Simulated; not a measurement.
# Sb7C: one candidate of a structure search, part 2 of 3

The task: take a trial cell of Sb7C to zero force and stress.

DFT PBE, scalar-relativistic, plane waves, PAW. Earlier steps stand in the parts before.

### 3 Coarse relaxation

Input file input.yaml:

```yaml
crystal:
  lattice:
    - [-3.85317718, 3.85317718, 3.85317718]
    - [3.85317718, -3.85317718, 3.85317718]
    - [3.85317718, 3.85317718, -3.85317718]
  atoms:
    - { symbol: Sb, position: [0.0, 0.5, 0.5] }
    - { symbol: Sb, position: [0.5, 0.5, 0.0] }
    - { symbol: Sb, position: [0.5, 0.0, 0.5] }
    - { symbol: Sb, position: [0.0, 0.0, 0.5] }
    - { symbol: Sb, position: [0.0, 0.5, 0.0] }
    - { symbol: Sb, position: [0.5, 0.0, 0.0] }
    - { symbol: Sb, position: [0.5, 0.5, 0.5] }
    - { symbol: C, position: [0.0, 0.0, 0.0] }
basis:
  ecutwfc: 420
kpoints:
  mp_grid: { grid: [4, 4, 4] }
hamiltonian:
  xc: pbe
scf:
  occupations: { method: gaussian, width: 0.1 }
  lower_state_search: "off"
output:
  forces: true
  stress: true
  eigenvalues: true
relax:
  adjacent_minimum: "off"
  f_tol: 0.04
  max_steps: 70
  cell: { stress_tol: 0.4 }
```

On the command line:

```console
$ dft run input.yaml --threads 1 --pin off --max-ram 2048MiB --backend cpu --events-out ev --progress --plain --runs-dir out
```

What it wrote:

```text
Warning: RAYON_NUM_THREADS=1 ignored (pool sized by the plan → 1); use --threads N
Engine: dft, x86_64-unknown-linux-gnu
Pseudopotentials: kind: paw
Pseudopotential: Sb, paw, valence charge 15, recommended cutoff 420 eV (normal), Sb.paw
Pseudopotential: C, paw, valence charge 4, recommended cutoff 420 eV (normal), C.paw
Functional definition: PBE
  parameter kappa = 0.804
  parameter beta = 0.06672455060314922
  exchange = pbe_x(kappa = kappa, mu = beta*pi^2/3)
  correlation = pbe_c(beta = beta)
Crystal: 8 atoms, lattice volume = 228.832 Å³
Basis set: ecut = 420 eV, 4417 PW (Γ), exchange–correlation on 90×90×90 points (8 copies of the dense FFT grid, shifted against one another)
Bands: 66, of which v1, the nominal top of the filled ones, is band 55 counted from 1 (54 counted from 0)
Symmetry: 48 space group operations
Space group: Im-3m (ITA 229), of the structure as read, at distance tolerance 6.1e-5 Å
k-points: 8 of 64
Non-local potential: Sb, projectors of the file, l = 0: 2, l = 1: 2, l = 2: 2, l = 3: 2
Non-local potential: C, projectors of the file, l = 0: 2, l = 1: 2, l = 2: 1
PAW form: soft (Blöchl's): semilocal exchange-correlation on the pseudo side does not see the compensation charge
PAW one-centre angular grid: Sb, 590 points (default); XC on 64 Gauss nodes
PAW one-centre angular grid: C, 110 points (default); XC on 64 Gauss nodes
Initial density: superposition of atomic densities (neutral atoms: chi_scale 0, normalization atom), corrected by the library's trained network
Initial wavefunctions: pseudopotential atomic-orbital guess
Functional: x = pbe(κ = 0.804, μ = 0.2195149727645171), c = pbe(β = 0.06672455060314922)
SCF iter   1: F=—  HF=-45634.216340 eV  |F-HF|=—  |Δ(HF+E_count)|=         —  Δρ=1.47e-3  dr2=1.49e-2  ethr=1.77e-3  ⟨swp⟩=8.2  Hψ=2063  notcnv=0
preconditioner: auto → Kerker (q_TF=auto, 2.411 Å⁻¹)  [metal: Δε(μ)=0.081 eV  Ē_g=6.756 eV  σ=0.100 eV  W_gap=0.41  n_scr=54 (ndim 8)  ℏωp=15.3 eV  f_vac=0.000  D(μ)=8.95/eV (n_scr^D=78)]
SCF iter   2: F=—  HF=-45634.211887 eV  |F-HF|=—  |Δ(HF+E_count)|=   4.45e-3  Δρ=8.11e-4  dr2=3.70e-3  ethr=1.37e-5  ⟨swp⟩=3.0  Hψ=1097  notcnv=0
SCF iter   3: F=—  HF=-45634.212107 eV  |F-HF|=—  |Δ(HF+E_count)|=   2.20e-4  Δρ=2.74e-4  dr2=3.34e-4  ethr=3.40e-6  ⟨swp⟩=2.6  Hψ=662  notcnv=0
SCF iter   4: F=—  HF=-45634.212089 eV  |F-HF|=—  |Δ(HF+E_count)|=   1.76e-5  Δρ=1.31e-4  dr2=6.50e-5  ethr=3.06e-7  ⟨swp⟩=2.0  Hψ=584  notcnv=0
SCF iter   5: F=—  HF=-45634.212027 eV  |F-HF|=—  |Δ(HF+E_count)|=   6.19e-5  Δρ=3.25e-5  dr2=3.27e-6  ethr=5.96e-8  ⟨swp⟩=3.0  Hψ=957  notcnv=0
SCF iter   6: F=—  HF=-45634.212027 eV  |F-HF|=—  |Δ(HF+E_count)|=   7.37e-8  Δρ=1.07e-5  dr2=3.57e-7  ethr=3.00e-9  ⟨swp⟩=2.0  Hψ=651  notcnv=0
SCF iter   7: F=-45634.212027 eV  HF=-45634.212027 eV  |F-HF|=5.03e-9  |Δ(HF+E_count)|=   5.26e-8  Δρ=2.20e-6  dr2=9.02e-9  ethr=9.17e-11  ⟨swp⟩=9.5  Hψ=2209  notcnv=0
SCF 1 converged in 7 iterations: F = -45634.212027 eV  dr2 = 9.02e-9
relax step   1: F+E_penalty+E_count = -45634.21202732 eV  Δ(F+E_penalty+E_count) = +0.000e0 eV  max|allowed force component| = 3.462e-29 eV/Å  Δτ_max = 0.0000 Å  P = -5.883 GPa  Ω = 228.832 Å³  (7 SCF iters, dr2 threshold 1.00e-7 eV, accepted)
Crystal: 8 atoms, lattice volume = 196.970 Å³
Basis set: ecut = 420 eV, 3925 PW (Γ), exchange–correlation on 90×90×90 points (8 copies of the dense FFT grid, shifted against one another)
Initial density: handed on by an earlier stage of this run
Initial wavefunctions: those handed on with the density
iter 1 solved again at ethr=2.60e-4 eV; its pass at ethr=3.10e-3 eV (dr2=2.83e-1 eV) is discarded
SCF iter   1: F=—  HF=-45634.872280 eV  |F-HF|=—  |Δ(HF+E_count)|=         —  Δρ=7.65e-3  dr2=2.80e-1  ethr=2.60e-4  ⟨swp⟩=1.1  Hψ=2677  notcnv=0
preconditioner: auto → Resta (q_TF=auto, 2.472 Å⁻¹)  ε∞=5.9  [insulator: Δε(μ)=0.146 eV  Ē_g=7.460 eV  σ=0.100 eV  W_gap=0.60  n_scr=54 (ndim 8)  ℏωp=16.5 eV  f_vac=0.000  D(μ)=5.18/eV (n_scr^D=42)  ε∞_Penn≈5.9]
SCF iter   2: F=—  HF=-45634.857439 eV  |F-HF|=—  |Δ(HF+E_count)|=   1.48e-2  Δρ=3.59e-3  dr2=5.47e-2  ethr=2.57e-4  ⟨swp⟩=1.0  Hψ=528  notcnv=0
SCF iter   3: F=—  HF=-45634.853693 eV  |F-HF|=—  |Δ(HF+E_count)|=   3.75e-3  Δρ=4.55e-4  dr2=4.73e-4  ethr=5.02e-5  ⟨swp⟩=1.5  Hψ=532  notcnv=0
SCF iter   4: F=—  HF=-45634.853748 eV  |F-HF|=—  |Δ(HF+E_count)|=   5.54e-5  Δρ=7.27e-5  dr2=1.48e-5  ethr=4.34e-7  ⟨swp⟩=2.0  Hψ=680  notcnv=0
iter 5 did not close the SCF: its close was put off for the readings that it lacked (scf_convergence_deferred on its scf_iter line)
SCF iter   5: F=-45634.853749 eV  HF=-45634.853749 eV  |F-HF|=1.15e-7  |Δ(HF+E_count)|=   1.53e-6  Δρ=2.06e-5  dr2=7.39e-7  ethr=1.36e-8  ⟨swp⟩=2.2  Hψ=715  notcnv=0
SCF iter   6: F=-45634.853750 eV  HF=-45634.853750 eV  |F-HF|=2.88e-8  |Δ(HF+E_count)|=   6.91e-8  Δρ=4.44e-6  dr2=4.98e-8  ethr=6.78e-10  ⟨swp⟩=3.8  Hψ=2187  notcnv=0
SCF 2 converged in 6 iterations: F = -45634.853750 eV  dr2 = 4.98e-8
relax step   2: F+E_penalty+E_count = -45634.85374951 eV  Δ(F+E_penalty+E_count) = -6.417e-1 eV  max|allowed force component| = 3.230e-29 eV/Å  Δτ_max = 0.0000 Å  P = +0.560 GPa  Ω = 196.970 Å³  energy of the carried Pulay correction = +1.016e-2 eV  (6 SCF iters, dr2 threshold 8.00e-7 eV, accepted)
Crystal: 8 atoms, lattice volume = 199.380 Å³
iter 1 solved again at ethr=2.24e-6 eV; its pass at ethr=3.10e-3 eV (dr2=2.44e-3 eV) is discarded
SCF iter   1: F=—  HF=-45634.855911 eV  |F-HF|=—  |Δ(HF+E_count)|=         —  Δρ=7.07e-4  dr2=2.48e-3  ethr=2.24e-6  ⟨swp⟩=2.9  Hψ=2423  notcnv=0
preconditioner: auto → Resta (q_TF=auto, 2.467 Å⁻¹)  ε∞=5.9  [insulator: Δε(μ)=0.120 eV  Ē_g=7.403 eV  σ=0.100 eV  W_gap=0.57  n_scr=54 (ndim 8)  ℏωp=16.4 eV  f_vac=0.000  D(μ)=6.39/eV (n_scr^D=42)  ε∞_Penn≈5.9]
SCF iter   2: F=—  HF=-45634.855782 eV  |F-HF|=—  |Δ(HF+E_count)|=   1.29e-4  Δρ=3.35e-4  dr2=4.90e-4  ethr=2.24e-6  ⟨swp⟩=1.0  Hψ=528  notcnv=0
SCF iter   3: F=—  HF=-45634.855698 eV  |F-HF|=—  |Δ(HF+E_count)|=   8.35e-5  Δρ=4.22e-5  dr2=4.16e-6  ethr=4.50e-7  ⟨swp⟩=1.6  Hψ=535  notcnv=0
iter 4 did not close the SCF: its close was put off for the readings that it lacked (scf_convergence_deferred on its scf_iter line)
SCF iter   4: F=-45634.855699 eV  HF=-45634.855699 eV  |F-HF|=5.58e-8  |Δ(HF+E_count)|=   1.06e-6  Δρ=6.74e-6  dr2=1.15e-7  ethr=3.81e-9  ⟨swp⟩=2.0  Hψ=685  notcnv=0
iter 5 did not close the SCF: its close was put off for the readings that it lacked (scf_convergence_deferred on its scf_iter line)
SCF iter   5: F=-45634.855699 eV  HF=-45634.855699 eV  |F-HF|=4.16e-9  |Δ(HF+E_count)|=  7.64e-10  Δρ=2.70e-6  dr2=1.61e-8  ethr=1.05e-10  ⟨swp⟩=2.9  Hψ=1009  notcnv=0
SCF iter   6: F=-45634.855699 eV  HF=-45634.855699 eV  |F-HF|=8.73e-11  |Δ(HF+E_count)|=   1.75e-9  Δρ=3.35e-7  dr2=3.42e-10  ethr=1.48e-11  ⟨swp⟩=2.2  Hψ=1268  notcnv=0
SCF 3 converged in 6 iterations: F = -45634.855699 eV  dr2 = 3.42e-10
relax step   3: F+E_penalty+E_count = -45634.85569932 eV  Δ(F+E_penalty+E_count) = -1.950e-3 eV  max|allowed force component| = 4.586e-29 eV/Å  Δτ_max = 0.0000 Å  P = -0.181 GPa  Ω = 199.380 Å³  energy of the carried Pulay correction = +9.334e-3 eV  (6 SCF iters, dr2 threshold 7.83e-7 eV, accepted)
Initial wavefunctions: pseudopotential atomic-orbital guess (no wavefunctions were taken with the density)
iter 1 solved again at ethr=9.40e-7 eV; its pass at ethr=3.10e-3 eV (dr2=1.02e-3 eV) is discarded
SCF iter   1: F=—  HF=-45634.847341 eV  |F-HF|=—  |Δ(HF+E_count)|=         —  Δρ=1.67e-4  dr2=1.81e-5  ethr=9.40e-7  ⟨swp⟩=2.9  Hψ=3279  notcnv=0
preconditioner: auto → Resta (q_TF=auto, 2.467 Å⁻¹)  ε∞=5.9  [insulator: Δε(μ)=0.117 eV  Ē_g=7.403 eV  σ=0.100 eV  W_gap=0.56  n_scr=54 (ndim 8)  ℏωp=16.4 eV  f_vac=0.000  D(μ)=6.34/eV (n_scr^D=42)  ε∞_Penn≈5.9]
SCF iter   2: F=—  HF=-45634.847366 eV  |F-HF|=—  |Δ(HF+E_count)|=   2.50e-5  Δρ=8.71e-5  dr2=3.37e-6  ethr=1.66e-8  ⟨swp⟩=1.8  Hψ=596  notcnv=0
SCF iter   3: F=—  HF=-45634.847420 eV  |F-HF|=—  |Δ(HF+E_count)|=   5.41e-5  Δρ=7.25e-6  dr2=5.05e-8  ethr=3.09e-9  ⟨swp⟩=2.0  Hψ=679  notcnv=0
iter 4 did not close the SCF: its close was put off for the readings that it lacked (scf_convergence_deferred on its scf_iter line)
SCF iter   4: F=-45634.847420 eV  HF=-45634.847420 eV  |F-HF|=9.68e-10  |Δ(HF+E_count)|=   8.46e-8  Δρ=9.05e-7  dr2=1.59e-9  ethr=4.63e-11  ⟨swp⟩=3.0  Hψ=989  notcnv=0
iter 5 did not close the SCF: its close was put off for the readings that it lacked (scf_convergence_deferred on its scf_iter line)
SCF iter   5: F=-45634.847420 eV  HF=-45634.847420 eV  |F-HF|=0.00e0  |Δ(HF+E_count)|=  2.91e-10  Δρ=3.31e-7  dr2=1.56e-10  ethr=1.46e-12  ⟨swp⟩=2.0  Hψ=959  notcnv=0
SCF iter   6: F=-45634.847420 eV  HF=-45634.847420 eV  |F-HF|=0.00e0  |Δ(HF+E_count)|=  1.46e-11  Δρ=9.28e-8  dr2=2.14e-11  ethr=1.00e-12  ⟨swp⟩=2.2  Hψ=1230  notcnv=0
SCF 4 converged in 6 iterations: F = -45634.847420 eV  dr2 = 2.14e-11
relax step   4: F+E_penalty+E_count = -45634.84742000 eV  Δ(F+E_penalty+E_count) = +8.279e-3 eV  max|allowed force component| = 3.141e-29 eV/Å  Δτ_max = 0.0000 Å  P = -0.198 GPa  Ω = 199.380 Å³  stress off target by 1.98e-1 GPa  SCF on the basis re-selected at this cell (its energy is not comparable with the rows above)  (6 SCF iters)
basis re-selected at this cell: Δ(F+E_penalty+E_count) = +8.279e-3 eV, ΔP = -0.017 GPa vs the last step (what re-selecting the basis moved, of the pressure what is left beyond the Pulay correction that the steps carried, after the strain that the cell walked since its last selection, with what the two solves' SCF thresholds leave and, on support functions, any second-order correction that the steps lacked; it is no measure of the basis error at this ecutwfc). This SCF's stress stands 1.98e-1 GPa from its target on what of the cell is left free (relax.cell.stress_tol is 4.00e-1 GPa) and its largest allowed force component is 3.14e-29 eV/Å (relax.f_tol is 4.00e-2 eV/Å): within both
SCF converged after 6 iterations
Free energy (F): -45634.847420 eV
Harris-Foulkes:  -45634.847420 eV  (|F-HF|=0.00e0)
Internal energy: -45634.815749 eV  (E = F + TS)
E sigma→0 (E₀):  -45634.831584 eV
Entropy (-TS):   -0.031671 eV (-3.959 meV/atom)
Fermi energy:    11.206122 eV
--- Per-component energies (eV) ---
  E_band       = -1036.449809
  E_kinetic    = 1519.741908
  E_local      = -10437.669266  (includes V_loc(G=0)·N_el)
  E_nonlocal   = 2560.193249
  E_hartree    = 4753.059586
  E_xc         = -1013.594469
  E_vxc        = -728.404429  (∫ρ·V_xc dr)
  E_paw        = -32119.938295  (= ΣΔE_a)
  E_vpaw       = -3456.430100  (= ΣTr[D̂ρ^β])
  E_aug_tail   = -0.000010  (compensation charges beyond the density's cutoff)
  E_ewald      = -10896.608453
  E_smearing   = -0.031671  (= −TS)
  E_closure    = 0.000000  (closes the sum)
  Σ components = -45634.847420   (vs F -45634.847420, Δ=0.00e0)
--- Forces (eV/Å), atoms counted from 1 ---
  atom   1  Sb     0.00000000    -0.00000000     0.00000000
  atom   2  Sb     0.00000000    -0.00000000     0.00000000
  atom   3  Sb     0.00000000     0.00000000    -0.00000000
  atom   4  Sb     0.00000000    -0.00000000    -0.00000000
  atom   5  Sb     0.00000000    -0.00000000     0.00000000
  atom   6  Sb     0.00000000    -0.00000000    -0.00000000
  atom   7  Sb     0.00000000     0.00000000    -0.00000000
  atom   8  C      0.00000000    -0.00000000     0.00000000
  max |Σ_I F_I| component: 2.51e-28 eV/Å
--- Stress (GPa, compression-positive) ---
       -0.197991      -0.000000       0.000000
       -0.000000      -0.197991       0.000000
       -0.000000       0.000000      -0.197991
  P = ⅓ Tr σ = -0.1980 GPa (-1.980 kbar)
--- Band table (eV; the first three rows and the last of 8) ---
  k-point 0: bands = ["-18.1819", "-18.1819", "-18.1819", "-18.1651", "-18.1651", "-18.1651", "-18.1532", "-18.1532", "-18.1444", "-18.1444", "-18.1444", "-18.1313", "-18.1272", "-18.1272", "-18.1067", "-18.1067", "-18.1067", "-18.0853", "-18.0853", "-18.0853", "-18.0603", "-18.0577", "-18.0577", "-18.0560", "-18.0560", "-18.0489", "-18.0433", "-18.0433", "-18.0433", "-18.0062", "-18.0062", "-18.0062", "-18.0010", "-18.0010", "-18.0010", "-1.8448", "2.3341", "2.3341", "2.4560", "2.4560", "2.4560", "2.6827", "5.1890", "5.1890", "5.1890", "5.7092", "6.1079", "6.1079", "6.1079", "9.4630", "9.4630", "9.4630", "12.4270", "12.4270", "12.4270", "13.1194", "13.1194", "13.8122", "14.5925", "14.5925", "14.7915", "14.7915", "14.7915", "15.3826", "15.3826", "15.3826"]
  k-point 1: bands = ["-18.1754", "-18.1715", "-18.1675", "-18.1624", "-18.1567", "-18.1483", "-18.1456", "-18.1421", "-18.1397", "-18.1358", "-18.1325", "-18.1259", "-18.1234", "-18.1230", "-18.1082", "-18.1051", "-18.1045", "-18.0924", "-18.0884", "-18.0880", "-18.0632", "-18.0613", "-18.0597", "-18.0592", "-18.0577", "-18.0524", "-18.0518", "-18.0509", "-18.0488", "-18.0266", "-18.0184", "-18.0155", "-18.0136", "-18.0120", "-18.0047", "-1.5096", "1.1023", "2.0804", "2.1422", "2.2584", "2.3969", "2.7668", "4.7771", "5.7618", "6.1463", "6.3825", "6.7355", "6.9244", "7.6831", "8.5686", "9.8098", "10.3397", "11.3927", "11.5967", "11.6029", "11.9019", "12.0498", "13.4047", "13.4709", "13.7182", "14.3098", "14.5310", "14.6309", "14.6987", "15.3546", "15.4451"]
  k-point 2: bands = ["-18.1675", "-18.1646", "-18.1608", "-18.1579", "-18.1468", "-18.1379", "-18.1313", "-18.1263", "-18.1185", "-18.1170", "-18.1168", "-18.1160", "-18.1113", "-18.1113", "-18.1073", "-18.1051", "-18.1043", "-18.1019", "-18.0930", "-18.0917", "-18.0706", "-18.0692", "-18.0686", "-18.0682", "-18.0646", "-18.0632", "-18.0608", "-18.0592", "-18.0574", "-18.0523", "-18.0352", "-18.0276", "-18.0260", "-18.0181", "-18.0058", "-0.6705", "-0.3122", "1.8818", "1.9108", "2.0949", "2.2665", "3.4606", "3.6790", "6.6801", "7.0417", "7.4085", "7.6196", "8.3138", "8.4488", "9.6117", "9.7149", "9.9845", "10.0006", "10.7803", "10.8351", "10.9226", "11.0781", "11.9483", "12.1411", "13.0749", "13.5987", "14.2878", "14.4358", "14.4616", "14.8375", "15.5831"]
  k-point 7: bands = ["-18.1260", "-18.1260", "-18.1260", "-18.1148", "-18.1148", "-18.1148", "-18.1071", "-18.1071", "-18.1071", "-18.1048", "-18.1048", "-18.1048", "-18.0996", "-18.0996", "-18.0988", "-18.0988", "-18.0988", "-18.0956", "-18.0904", "-18.0842", "-18.0842", "-18.0823", "-18.0823", "-18.0823", "-18.0817", "-18.0817", "-18.0786", "-18.0786", "-18.0786", "-18.0689", "-18.0689", "-18.0689", "-18.0671", "-18.0544", "-18.0544", "0.5792", "0.5792", "0.8272", "0.8272", "0.8272", "1.6235", "3.3140", "3.5779", "8.4938", "8.4938", "8.4938", "8.6595", "8.6595", "8.6595", "10.2652", "11.4190", "11.4190", "11.4190", "11.5513", "11.5513", "11.8983", "11.8983", "11.8983", "12.0336", "12.0336", "12.0336", "12.0666", "12.0666", "12.0666", "12.5989", "12.5989"]
--- Relaxed structure (3 steps of the walk, 3 accepted, 1 SCFs on fresh bases) ---
  F+E_penalty+E_count = -45634.84742000 eV   max|allowed force component| = 3.141e-29 eV/Å   (the final SCF, on the basis selected at the relaxed cell)
  cell:  # Å, volume = 199.3798 Å³
    - [-3.6802193799791367, 3.6802193799791367, 3.6802193799791367]
    - [3.6802193799791367, -3.6802193799791367, 3.6802193799791367]
    - [3.6802193799791367, 3.6802193799791367, -3.6802193799791367]
  atoms:
    - { symbol: Sb, position: [1.0092190697144083e-34, 0.5, 0.5] }
    - { symbol: Sb, position: [0.5, 0.5, -1.5589617260959479e-34] }
    - { symbol: Sb, position: [0.5, -2.2807346928060724e-34, 0.5] }
    - { symbol: Sb, position: [0.0, 0.0, 0.5] }
    - { symbol: Sb, position: [0.0, 0.5, 0.0] }
    - { symbol: Sb, position: [0.5, 0.0, 0.0] }
    - { symbol: Sb, position: [0.5, 0.5, 0.5] }
    - { symbol: C, position: [2.1607193924596689e-35, 4.126193056657577e-35, 3.00678421476766e-35] }
```

It took 26 s on 1 thread of Intel Xeon Platinum 8488C (Sapphire Rapids), shared host; peak memory 0.56 GiB.

The steps of the relaxation:

| step | energy from step 1 (eV/cell) | largest force component (eV/Å) | pressure (GPa) | volume (Å³) |
| --- | --- | --- | --- | --- |
| 1 | 0.0000 | 0.0000 | -5.88 | 228.83 |
| 2 | -0.6417 | 0.0000 | 0.56 | 196.97 |
| 3 | -0.6437 | 0.0000 | -0.18 | 199.38 |
| 4 | -0.6354 | 0.0000 | -0.20 | 199.38 |

Step 1 is the start. Step 4 repeats the geometry before it on a plane-wave basis chosen anew for that cell, so its energy need not be comparable with the rows above.

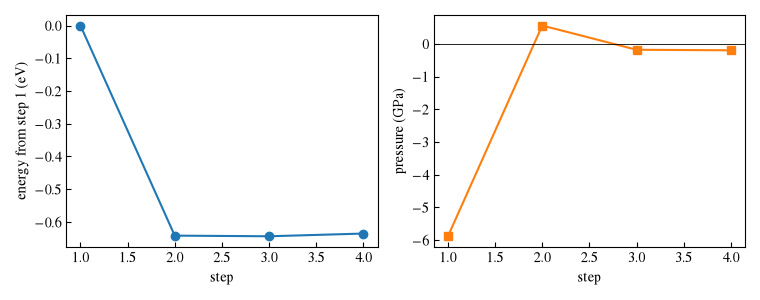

Energy and pressure along the relaxation.

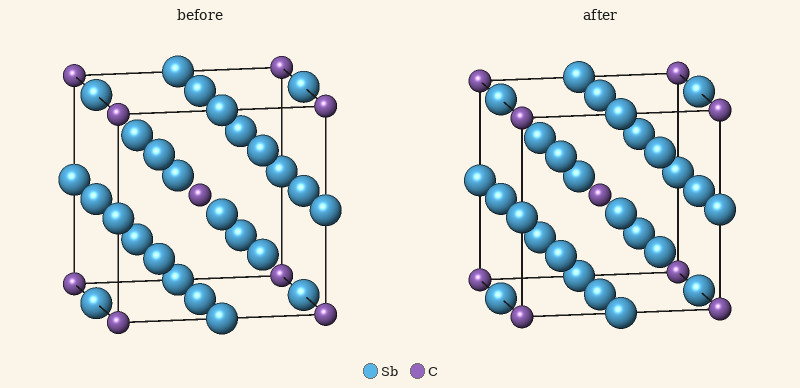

Before and after, at one scale.

Lengths and angles in the start's conventional setting:

|  | before | after | change |
| --- | --- | --- | --- |
| a (Å) | 7.706 | 7.360 | -4.5 % |
| b (Å) | 7.706 | 7.360 | -4.5 % |
| c (Å) | 7.706 | 7.360 | -4.5 % |
| volume (Å³/atom) | 28.60 | 24.92 | -12.9 % |
| shortest distance (Å) | 3.337 | 3.187 | -4.5 % |
| space group (0.01 Å) | Im-3m | Im-3m | same |

Forces and stress were held to the start's 48 operations: a distortion of lower symmetry was not tested.

(Part 2 of 3 ends here.)
